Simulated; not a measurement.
Single-point calculation, with input and output: CH5FOSSi

CH5FOSSi, SMILES OC(F)([SiH3])S, computed with RKS wB97M-V/def2-TZVPP.

The geometry comes from this level: PBE0-D4/def2-TZVP. Figures and captions count atoms from 1; the log counts them from 0 in places.

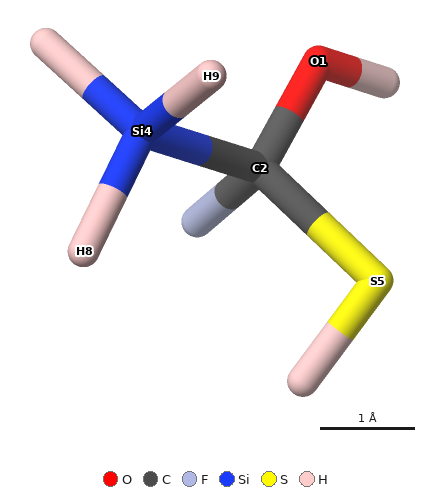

Figure 1. The structure as given in the input (stick view, seen at a tilt; atoms are numbered from 1 in the order of the input).

### Input
```yaml
crystal:
  periodic: [false, false, false]
  atoms:
    - {symbol: O, position_ang: [-1.060425, 1.297342, 0.431911]}
    - {symbol: C, position_ang: [0.019483, 0.585524, -0.008423]}
    - {symbol: F, position_ang: [0.515323, 1.148369, -1.176864]}
    - {symbol: Si, position_ang: [-0.491711, -1.229278, -0.347752]}
    - {symbol: S, position_ang: [1.343292, 0.680155, 1.259435]}
    - {symbol: H, position_ang: [-0.770151, 2.181897, 0.694863]}
    - {symbol: H, position_ang: [-1.529551, -1.262292, -1.408463]}
    - {symbol: H, position_ang: [0.728533, -1.942856, -0.795694]}
    - {symbol: H, position_ang: [-1.006235, -1.807993, 0.914468]}
    - {symbol: H, position_ang: [2.334544, 0.298031, 0.439421]}
basis:
  gaussian: {orbitals: def2-TZVPP}
hamiltonian: {xc: {name: wB97M-V}}
output: {forces: true, orbitals: {seedname: orbitals}}
```

Run on 4 threads of Arm Neoverse V2, 23 GiB of memory available, shared host.

Command:
```bash
dft run in.yaml --threads 4 --pin off --events-out ev --progress --plain --max-ram 10444MiB
```

### The program's output
```
Functional definition: wB97M-V
  name "wB97M-V"
  cite "Mardirossian & Head-Gordon, J. Chem. Phys. 144, 214110 (2016) doi:10.1063/1.4952647"
  cite "Becke, J. Chem. Phys. 107, 8554 (1997) doi:10.1063/1.475007"
  cite "Vydrov & Van Voorhis, J. Chem. Phys. 133, 244103 (2010) doi:10.1063/1.3521275"
  # Of w^i u^j: cxij and so on, Table III.
  parameter omega = 0.3/bohr
  parameter cx = 0.15
  parameter cx01 = 1.007
  parameter cx10 = 0.259
  parameter css00 = 0.443
  parameter css04 = -1.437
  parameter css10 = -4.535
  parameter css20 = -3.390
  parameter css43 = 4.278
  parameter cos00 = 1.000
  parameter cos10 = 1.358
  parameter cos20 = 2.924
  parameter cos21 = -8.812
  parameter cos60 = -1.390
  parameter cos61 = 9.142
  parameter b = 6.0
  parameter c = 0.01
  gx(w, u) = 1 - cx + cx01*u + cx10*w
  gss(w, u) = css00 + css04*u^4 + css10*w + css20*w^2 + css43*w^4*u^3
  gos(w, u) = cos00 + cos10*w + (cos20 + cos21*u)*w^2 + (cos60 + cos61*u)*w^6
  exchange = spin_sum(e_x_unif_sr(omega)*gx(b97_w, b97_u_x)) + cx*exact_x_sr(omega) + exact_x_lr(omega)
  correlation = spin_sum(e_c_pw_mod_same_spin*gss(b97_w, b97_u_same))
      + integral(e_c_pw_mod_opposite_spin*gos(b97_w_opposite, b97_u_opposite)) + vv10(b, c)
1364 factors; their error is unknown
295 factors; integrals over basis functions are off by at most 1.1e-5 eV
mean field evaluation 1: about -24591.9591 eV, gradient 4.3e1 eV
mean field evaluation 2: about -24592.0667 eV, gradient 4.6e1 eV
mean field evaluation 4: about -24595.1071 eV, gradient 1.4e0 eV
mean field evaluation 8: about -24595.1184 eV, gradient 4.2e-2 eV
mean field evaluation 16: about -24595.1288 eV, gradient 1.2e-4 eV
mean field -24595.12875269 eV, -903.8543104845 hartree, gradient 5.9e-5 eV, S^2 0.000000; 0 other end points of the search recorded, 0 dependent functions left out
the calculation of the forces begins
reference -24595.12880164 eV, -903.8543122831 hartree; 29, 29 occupied and 218, 218 virtual orbitals, 1364 factors
Total energy: -24595.12880164 eV, -903.8543122831 hartree
Atom 0 at    -1.060425     1.297342     0.431911 Å, force    -0.199076     0.229173     0.101342 eV/Å
Atom 1 at     0.019483     0.585524    -0.008423 Å, force     0.132831    -0.381544     0.095618 eV/Å
Atom 2 at     0.515323     1.148369    -1.176864 Å, force     0.074003     0.095892    -0.181519 eV/Å
Atom 3 at    -0.491711    -1.229278    -0.347752 Å, force    -0.040440    -0.085630    -0.040915 eV/Å
Atom 4 at     1.343292     0.680155     1.259435 Å, force     0.083586    -0.006003    -0.043836 eV/Å
Atom 5 at    -0.770151     2.181897     0.694863 Å, force    -0.030541    -0.058160    -0.018984 eV/Å
Atom 6 at    -1.529551    -1.262292    -1.408463 Å, force     0.127074     0.015002     0.129224 eV/Å
Atom 7 at     0.728533    -1.942856    -0.795694 Å, force    -0.133786     0.087576     0.055190 eV/Å
Atom 8 at    -1.006235    -1.807993     0.914468 Å, force     0.063294     0.076078    -0.143855 eV/Å
Atom 9 at     2.334544     0.298031     0.439421 Å, force    -0.076945     0.027616     0.047736 eV/Å
Dipole moment:     0.089596    -0.026630     0.071418 e Å
```

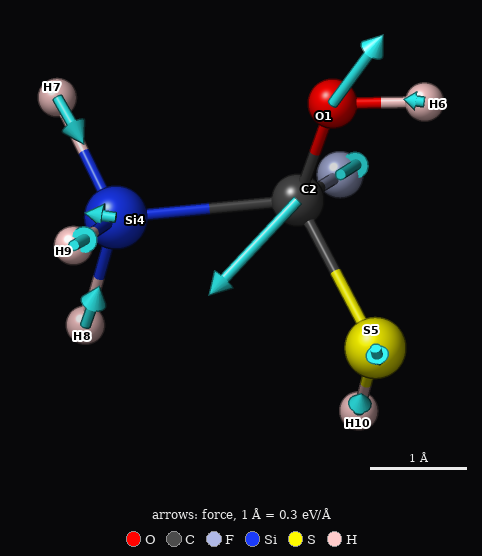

Figure 2. Forces on the atoms as teal arrows (ball-and-stick view, seen at a tilt; atoms are numbered from 1 in the order of the input). The largest act on C2 (0.42 eV/Å); O1 (0.32 eV/Å); F3 (0.22 eV/Å); H7 (0.18 eV/Å), among others. The geometry is not a stationary point of this energy.

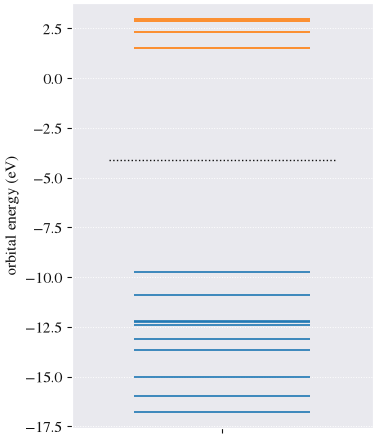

Figure 3. Orbital energies near the frontier; the dotted line parts filled from empty levels, and levels within 0.02 eV of each other stand side by side. Highest filled −9.72 eV, lowest empty 1.54 eV, 11.26 eV apart.

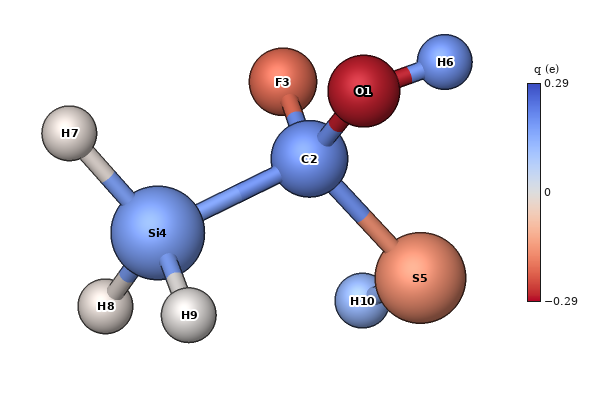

Figure 4. Mulliken charges, as the colour of each atom (ball-and-stick view, seen at a tilt; atoms are numbered from 1 in the order of the input). By element: O −0.28, C +0.19, F −0.20, Si +0.17, S −0.16 and H −0.02 to +0.18 e.

### Summary

| quantity | value |
| --- | --- |
| outcome | converged |
| total energy | −24595.1288 eV |
| SCF solution under orbital rotations | stable |
| HOMO | −9.72 eV |
| LUMO | 1.54 eV |
| largest force (length of the vector) | 0.415 eV/Å |
| dipole moment | 0.57 D |
| wall time | 9.5 s (CPU time 35 s) |
| peak memory | 0.91 GiB |
